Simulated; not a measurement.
**Run report: LaYCo$_{8}$B$_{2}$, single-point calculation (part 1 of 2)**

- system: LaYCo$_{8}$B$_{2}$ (P6/mmm, 12 atoms in the cell)
- method: DFT PBEsol, scalar-relativistic, plane waves, PAW, spin-polarised

The structure derives from a Materials Project entry. Figures and captions count atoms from 1; the log counts them from 0 in places.

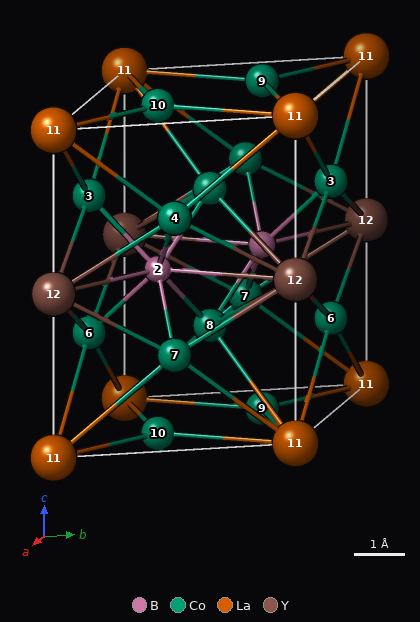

Fig. 1: The input geometry (ball-and-stick view of the cell of the calculation, seen slightly off an axis; atoms are numbered from 1 in the order of the input). An atom can appear more than once, as a periodic image.

## Input file
```yaml
crystal:
  lattice:
    - [5.05999898, 0.0, 0.0]
    - [-2.52999949, 4.38208766, 0.0]
    - [0.0, 0.0, 6.88652333]
  atoms:
    - { symbol: B, position: [0.3333333333, 0.6666666667, 0.5] }
    - { symbol: B, position: [0.6666666667, 0.3333333333, 0.5] }
    - { symbol: Co, position: [0.5, 0.0, 0.709084], spin: 1.5 }
    - { symbol: Co, position: [0.0, 0.5, 0.709084], spin: 1.5 }
    - { symbol: Co, position: [0.5, 0.5, 0.709084], spin: 1.5 }
    - { symbol: Co, position: [0.5, 0.0, 0.290916], spin: 1.5 }
    - { symbol: Co, position: [0.0, 0.5, 0.290916], spin: 1.5 }
    - { symbol: Co, position: [0.5, 0.5, 0.290916], spin: 1.5 }
    - { symbol: Co, position: [0.3333333333, 0.6666666667, 0.0], spin: 1.5 }
    - { symbol: Co, position: [0.6666666667, 0.3333333333, 0.0], spin: 1.5 }
    - { symbol: La, position: [0.0, 0.0, 0.0] }
    - { symbol: "Y", position: [0.0, 0.0, 0.5] }
basis:
  ecutwfc: 420
kpoints:
  mp_grid: { grid: [6, 6, 4] }
hamiltonian:
  xc: pbesol
scf:
  occupations: { method: gaussian, width: 0.1 }
  lower_state_search: "off"
output:
  forces: true
  stress: true
  eigenvalues: true
  populations: true
magnetization:
  spin_polarized: true
```

Launch command:
```bash
dft run input.yaml --threads 8 --pin off --max-ram 14336MiB --backend cpu --events-out ev --progress --plain --runs-dir out
```

## Log
```
La: projections on atomic orbitals take those of the free atom [Kr 4d10] 4f0 5s2 5p6 5d1 6s2, of charge +0.00 (hamiltonian.pseudopotentials.projection_atoms); the dataset's partial waves leave at most 1.9e-5 of an orbital's norm unspanned inside its sphere
Engine: dft, aarch64-unknown-linux-gnu
Pseudopotentials: kind: paw
Pseudopotential: B, paw, valence charge 3, recommended cutoff 420 eV (normal), B.paw
Pseudopotential: Co, paw, valence charge 17, recommended cutoff 420 eV (normal), Co.paw
Pseudopotential: La, paw, valence charge 11, recommended cutoff 420 eV (normal), La.paw
Pseudopotential: Y, paw, valence charge 11, recommended cutoff 420 eV (normal), Y.paw
Functional definition: PBEsol
  exchange = pbesol_x
  correlation = pbesol_c
Crystal: 12 atoms, lattice volume = 152.697 Å³
Basis set: ecut = 420 eV, 3053 PW (Γ), exchange–correlation on 72×72×96 points (8 copies of the dense FFT grid, shifted against one another)
Bands: 106, of which v1, the nominal top of the filled ones, is band 82 counted from 1 (81 counted from 0)
Symmetry: 24 space group operations
Space group: P6/mmm (ITA 191), of the structure as read, at distance tolerance 5.3e-5 Å
Magnetic group: BNS 191.233 (UNI 1463), of the structure as read, at distance tolerance 5.3e-5 Å
k-points: 21 of 144
Non-local potential: B, projectors of the file, l = 0: 2, l = 1: 2, l = 2: 1
Non-local potential: Co, projectors of the file, l = 0: 3, l = 1: 2, l = 2: 3, l = 3: 1
Non-local potential: La, projectors of the file, l = 0: 3, l = 1: 2, l = 2: 2, l = 3: 3
Non-local potential: Y, projectors of the file, l = 0: 3, l = 1: 2, l = 2: 2, l = 3: 1
PAW form: soft (Blöchl's): semilocal exchange-correlation on the pseudo side does not see the compensation charge
PAW frozen core: B, regenerated for the run's functional, and the local potential with it (the file was generated under x = pbe(κ = 0.804, μ = 0.2195149727645171), c = pbe(β = 0.06672455060314922))
PAW frozen core: Co, regenerated for the run's functional, and the local potential with it (the file was generated under x = pbe(κ = 0.804, μ = 0.2195149727645171), c = pbe(β = 0.06672455060314922))
PAW frozen core: La, regenerated for the run's functional, and the local potential with it (the file was generated under x = pbe(κ = 0.804, μ = 0.2195149727645171), c = pbe(β = 0.06672455060314922))
PAW frozen core: Y, regenerated for the run's functional, and the local potential with it (the file was generated under x = pbe(κ = 0.804, μ = 0.2195149727645171), c = pbe(β = 0.06672455060314922))
PAW one-centre angular grid: B, 110 points (default); XC on 64 Gauss nodes
PAW one-centre angular grid: Co, 590 points (default); XC on 64 Gauss nodes
PAW one-centre angular grid: La, 590 points (default); XC on 64 Gauss nodes
PAW one-centre angular grid: Y, 590 points (default); XC on 64 Gauss nodes
Initial density: superposition of atomic densities (chi_scale 0.1, normalization cell, long waves kept (reshape's long-wave potential 0.00 eV rms))
Starting moments: Σ|m| = 12 μB on 8 of 12 sites
Initial wavefunctions: pseudopotential atomic-orbital guess
Functional: x = pbesol(κ = 0.804, μ = 0.12345679012345678), c = pbesol(β = 0.046)
SCF iter   1: F=—  HF=-51011.993662 eV  |F-HF|=—  |Δ(HF+E_count)|=         —  Δρ=1.02e-1 (↑1.02e-1 ↓8.01e-2)  dr2=3.14e1  dr2_m=8.48e-1  M=8.912 μB ∫|m|=10.238 μB  β_m=0.30  ethr=3.10e-3  ⟨swp⟩=5.3  Hψ=14378  notcnv=0
preconditioner: auto → Kerker (q_TF=auto, 2.761 Å⁻¹)  [metal: Δε(μ)=0.009 eV  Ē_g=7.009 eV  σ=0.100 eV  W_gap=0.05  n_scr=54 (ndim 8)  ℏωp=29.4 eV  f_vac=0.000  D(μ)=14.61/eV (n_scr^D=182)]
spin=Collinear: Kerker preconditioning applied to the charge; magnetization (m = ρ↑ − ρ↓) channel mixes plain (no charge-response kernel on spin).
SCF iter   2: F=—  HF=-51009.380625 eV  |F-HF|=—  |Δ(HF+E_count)|=    2.61e0  Δρ=1.02e-1 (↑1.75e-2 ↓1.02e-1)  dr2=1.60e1  dr2_m=3.90e0  M=7.817 μB ∫|m|=9.364 μB  β_m=0.30  ethr=3.10e-3  ⟨swp⟩=2.4  Hψ=9029  notcnv=0  defer=575
SCF iter   3: F=—  HF=-51009.638886 eV  |F-HF|=—  |Δ(HF+E_count)|=   2.58e-1  Δρ=1.02e-1 (↑4.50e-2 ↓1.02e-1)  dr2=2.78e1  dr2_m=1.69e0  M=7.703 μB ∫|m|=9.292 μB  β_m=0.30  ethr=3.10e-3  ⟨swp⟩=2.0  Hψ=6697  notcnv=0  defer=583
SCF iter   4: F=—  HF=-51008.808360 eV  |F-HF|=—  |Δ(HF+E_count)|=   8.31e-1  Δρ=3.77e-2 (↑2.03e-2 ↓3.77e-2)  dr2=1.62e0  dr2_m=1.02e0  M=7.754 μB ∫|m|=9.452 μB  β_m=0.30  ethr=3.10e-3  ⟨swp⟩=2.1  Hψ=5538  notcnv=0  defer=583
SCF iter   5: F=—  HF=-51008.848002 eV  |F-HF|=—  |Δ(HF+E_count)|=   3.96e-2  Δρ=1.75e-2 (↑1.46e-2 ↓1.75e-2)  dr2=3.34e-1  dr2_m=2.79e-1  M=7.628 μB ∫|m|=9.379 μB  β_m=0.30  ethr=9.85e-4  ⟨swp⟩=2.1  Hψ=7144  notcnv=0  defer=591
SCF iter   6: F=—  HF=-51008.806658 eV  |F-HF|=—  |Δ(HF+E_count)|=   4.13e-2  Δρ=1.90e-2 (↑1.10e-2 ↓1.90e-2)  dr2=2.06e-1  dr2_m=3.02e-1  M=7.594 μB ∫|m|=9.375 μB  β_m=0.30  ethr=2.04e-4  ⟨swp⟩=2.0  Hψ=5908  notcnv=0  defer=591
SCF iter   7: F=—  HF=-51008.794795 eV  |F-HF|=—  |Δ(HF+E_count)|=   1.19e-2  Δρ=1.12e-2 (↑1.12e-2 ↓7.38e-3)  dr2=2.11e-2  dr2_m=1.18e-1  M=7.579 μB ∫|m|=9.396 μB  β_m=0.30  ethr=1.25e-4  ⟨swp⟩=2.0  Hψ=6323  notcnv=0  defer=591
SCF iter   8: F=—  HF=-51008.817640 eV  |F-HF|=—  |Δ(HF+E_count)|=   2.28e-2  Δρ=1.37e-2 (↑8.24e-3 ↓1.37e-2)  dr2=8.38e-2  dr2_m=1.61e-1  M=7.565 μB ∫|m|=9.405 μB  β_m=0.30  ethr=1.29e-5  ⟨swp⟩=2.0  Hψ=7710  notcnv=0  defer=591
SCF iter   9: F=—  HF=-51008.830514 eV  |F-HF|=—  |Δ(HF+E_count)|=   1.29e-2  Δρ=1.23e-2 (↑6.56e-3 ↓1.23e-2)  dr2=9.14e-2  dr2_m=1.19e-1  M=7.535 μB ∫|m|=9.387 μB  β_m=0.30  ethr=1.29e-5  ⟨swp⟩=1.5  Hψ=4287  notcnv=0  defer=591
SCF iter  10: F=—  HF=-51008.837161 eV  |F-HF|=—  |Δ(HF+E_count)|=   6.65e-3  Δρ=1.12e-2 (↑5.08e-3 ↓1.12e-2)  dr2=9.46e-2  dr2_m=8.79e-2  M=7.503 μB ∫|m|=9.359 μB  β_m=0.30  ethr=1.29e-5  ⟨swp⟩=1.2  Hψ=4160  notcnv=0  defer=590
Mixer restart at iter 10: flushing history
spin-set hold released at iteration 10 (site moments contracting): the magnetisation degrees of freedom join the quasi-Newton model from the next iteration; the mixer history was flushed
SCF iter  11: F=—  HF=-51008.854154 eV  |F-HF|=—  |Δ(HF+E_count)|=   1.70e-2  Δρ=1.26e-2 (↑8.62e-3 ↓1.26e-2)  dr2=5.73e-1  dr2_m=1.84e-2  M=7.424 μB ∫|m|=9.279 μB  β_m=0.17  ethr=1.29e-5  ⟨swp⟩=2.0  Hψ=7471  notcnv=0  defer=590  recentre
SCF iter  12: F=—  HF=-51008.843894 eV  |F-HF|=—  |Δ(HF+E_count)|=   1.03e-2  Δρ=1.48e-2 (↑3.33e-3 ↓1.48e-2)  dr2=2.57e-1  dr2_m=1.09e-1  M=7.490 μB ∫|m|=9.348 μB  β_m=0.02  ethr=1.29e-5  ⟨swp⟩=2.0  Hψ=8131  notcnv=0  defer=582
SCF iter  13: F=—  HF=-51008.839781 eV  |F-HF|=—  |Δ(HF+E_count)|=   4.11e-3  Δρ=5.42e-3 (↑5.42e-3 ↓3.27e-3)  dr2=4.78e-3  dr2_m=2.60e-2  M=7.454 μB ∫|m|=9.310 μB  β_m=0.04  ethr=1.29e-5  ⟨swp⟩=2.0  Hψ=5338  notcnv=0  defer=581
SCF iter  14: F=—  HF=-51008.843080 eV  |F-HF|=—  |Δ(HF+E_count)|=   3.30e-3  Δρ=4.31e-3 (↑4.31e-3 ↓2.70e-3)  dr2=6.69e-3  dr2_m=1.52e-2  M=7.416 μB ∫|m|=9.282 μB  β_m=0.10  ethr=2.91e-6  ⟨swp⟩=2.0  Hψ=6057  notcnv=0  defer=581
SCF iter  15: F=—  HF=-51008.846057 eV  |F-HF|=—  |Δ(HF+E_count)|=   2.98e-3  Δρ=1.69e-3 (↑1.69e-3 ↓1.14e-3)  dr2=7.05e-4  dr2_m=2.59e-3  M=7.341 μB ∫|m|=9.195 μB  β_m=0.41  ethr=2.91e-6  ⟨swp⟩=2.0  Hψ=5984  notcnv=0  defer=581
SCF iter  16: F=—  HF=-51008.846676 eV  |F-HF|=—  |Δ(HF+E_count)|=   6.19e-4  Δρ=1.69e-3 (↑2.01e-4 ↓1.69e-3)  dr2=2.92e-3  dr2_m=1.06e-3  M=7.283 μB ∫|m|=9.118 μB  β_m=0.70  ethr=4.30e-7  ⟨swp⟩=2.0  Hψ=7027  notcnv=0  defer=581
SCF iter  17: F=—  HF=-51008.847115 eV  |F-HF|=—  |Δ(HF+E_count)|=   4.39e-4  Δρ=2.56e-3 (↑6.17e-4 ↓2.56e-3)  dr2=1.39e-2  dr2_m=1.78e-3  M=7.268 μB ∫|m|=9.066 μB  β_m=0.85  ethr=4.30e-7  ⟨swp⟩=2.0  Hψ=7422  notcnv=0  defer=581  recentre
SCF iter  18: F=—  HF=-51008.846887 eV  |F-HF|=—  |Δ(HF+E_count)|=   2.28e-4  Δρ=3.25e-4 (↑2.92e-4 ↓3.25e-4)  dr2=3.97e-4  dr2_m=1.87e-5  M=7.268 μB ∫|m|=9.059 μB  β_m=0.93  ethr=4.30e-7  ⟨swp⟩=2.0  Hψ=5677  notcnv=0  defer=581
SCF iter  19: F=—  HF=-51008.846871 eV  |F-HF|=—  |Δ(HF+E_count)|=   1.57e-5  Δρ=3.45e-4 (↑1.17e-4 ↓3.45e-4)  dr2=2.96e-4  dr2_m=2.23e-5  M=7.262 μB ∫|m|=9.049 μB  β_m=0.82  ethr=2.42e-7  ⟨swp⟩=1.5  Hψ=4417  notcnv=0  defer=581
SCF iter  20: F=—  HF=-51008.846868 eV  |F-HF|=—  |Δ(HF+E_count)|=   3.32e-6  Δρ=8.22e-5 (↑1.14e-5 ↓8.22e-5)  dr2=1.31e-5  dr2_m=2.09e-6  M=7.258 μB ∫|m|=9.043 μB  β_m=0.82  ethr=1.80e-7  ⟨swp⟩=1.6  Hψ=4890  notcnv=0  defer=581
SCF iter  21: F=—  HF=-51008.846797 eV  |F-HF|=—  |Δ(HF+E_count)|=   7.09e-5  Δρ=9.93e-5 (↑1.83e-5 ↓9.93e-5)  dr2=2.18e-5  dr2_m=2.38e-6  M=7.257 μB ∫|m|=9.042 μB  β_m=0.82  ethr=8.00e-9  ⟨swp⟩=1.8  Hψ=4147  notcnv=0  defer=581
SCF iter  22: F=—  HF=-51008.846797 eV  |F-HF|=—  |Δ(HF+E_count)|=   5.36e-7  Δρ=1.27e-5 (↑5.16e-6 ↓1.27e-5)  dr2=4.23e-7  dr2_m=2.71e-8  M=7.257 μB ∫|m|=9.042 μB  β_m=0.79  ethr=8.00e-9  ⟨swp⟩=1.1  Hψ=3884  notcnv=0  defer=581
SCF iter  23: F=-51008.846797 eV  HF=-51008.846797 eV  |F-HF|=2.57e-8  |Δ(HF+E_count)|=   2.27e-8  Δρ=2.71e-6 (↑2.26e-6 ↓2.71e-6)  dr2=2.79e-8  dr2_m=1.72e-10  M=7.257 μB ∫|m|=9.042 μB  ethr=6.10e-11  ⟨swp⟩=9.5  Hψ=20452  notcnv=0
SCF 1 converged in 23 iterations: F = -51008.846797 eV  dr2 = 2.79e-8
  greatest PAW one-centre occupation: 1.001 electrons in one spin orbital (limit 2), on the Co atom at site 9 (counted from 0), in its partial waves of l = 1
```

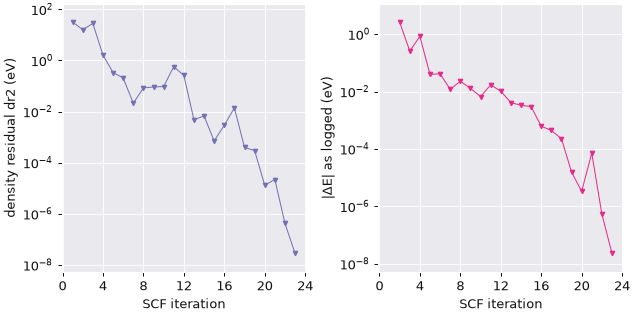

Fig. 2: Convergence of the self-consistent field: density residual dr2 and size of the energy change against the SCF iteration. The residual falls unevenly and jumps up by a factor of two or more 4 times on the way down.

```
SCF converged after 23 iterations
Magnetization: 7.2574 μB (85.6287 up, 78.3713 down)
Absolute magnetization: 9.0433 μB (∫|ρ↑−ρ↓|, with the PAW one-centre terms)
Spin contamination: 0.2717 ħ² per cell (⟨S²⟩ above its minimum at these occupations)
Per-site moments (μB) at R_I (Å): [(-0.04111713608241585, 0.8460609909388622), (-0.041117136082416135, 0.8460609909388622), (0.7859421904771065, 0.8460609909388622), (0.7859421904771081, 0.8460609909388622), (0.7859421904771076, 0.8460609909388624), (0.7859421904771067, 0.8460609909388622), (0.7859421904771078, 0.8460609909388622), (0.7859421904771072, 0.8460609909388624), (1.6350076958369093, 1.0227374396872753), (1.6350076958369097, 1.022737439687275), (-0.09914991671815397, 1.2050741064729602), (-0.11589390379920965, 1.2008001504972639)]
Free energy (F): -51008.846797 eV
Harris-Foulkes:  -51008.846797 eV  (|F-HF|=2.57e-8)
Internal energy: -51008.771129 eV  (E = F + TS)
E sigma→0 (E₀):  -51008.808963 eV
Entropy (-TS):   -0.075667 eV (-6.306 meV/atom)
Fermi energy:    15.960380 eV
--- Per-component energies (eV) ---
  E_band       = -2247.280462
  E_kinetic    = 4239.597268
  E_local      = -28593.350084  (includes V_loc(G=0)·N_el)
  E_nonlocal   = 3816.612126
  E_hartree    = 12191.036267
  E_xc         = -1640.287804
  E_vxc        = -2063.389329  (∫ρ·V_xc dr)
  E_paw        = -20116.593438  (= ΣΔE_a)
  E_vpaw       = -4028.855671  (= ΣTr[D̂ρ^β])
  E_aug_tail   = 0.000491  (compensation charges beyond the density's cutoff)
  E_ewald      = -20907.641013
  E_core_change = 1.855058  (= ΣΔE_core)
  E_smearing   = -0.075667  (= −TS)
  E_closure    = 0.000000  (closes the sum)
  Σ components = -51008.846797   (vs F -51008.846797, Δ=0.00e0)
--- Forces (eV/Å), atoms counted from 1 ---
  atom   1  B      0.00000000     0.00000000     0.00000000
  atom   2  B      0.00000000    -0.00000000     0.00000000
  atom   3  Co     0.00000000     0.00000000    -0.10205081
  atom   4  Co     0.00000000     0.00000000    -0.10205081
  atom   5  Co     0.00000000     0.00000000    -0.10205081
  atom   6  Co     0.00000000     0.00000000     0.10205081
  atom   7  Co     0.00000000     0.00000000     0.10205081
  atom   8  Co     0.00000000     0.00000000     0.10205081
  atom   9  Co     0.00000000     0.00000000     0.00000000
  atom  10  Co     0.00000000    -0.00000000     0.00000000
  atom  11  La     0.00000000     0.00000000     0.00000000
  atom  12  Y     -0.00000000     0.00000000     0.00000000
  max |Σ_I F_I| component: 1.39e-17 eV/Å
```

Time and hardware: the PBEsol single point behind this (12 atoms in its input) took 14 s of wall time on 8 threads of Arm Neoverse V2, with a peak memory of 1.3 GiB. The host was shared, and the program was a development build.
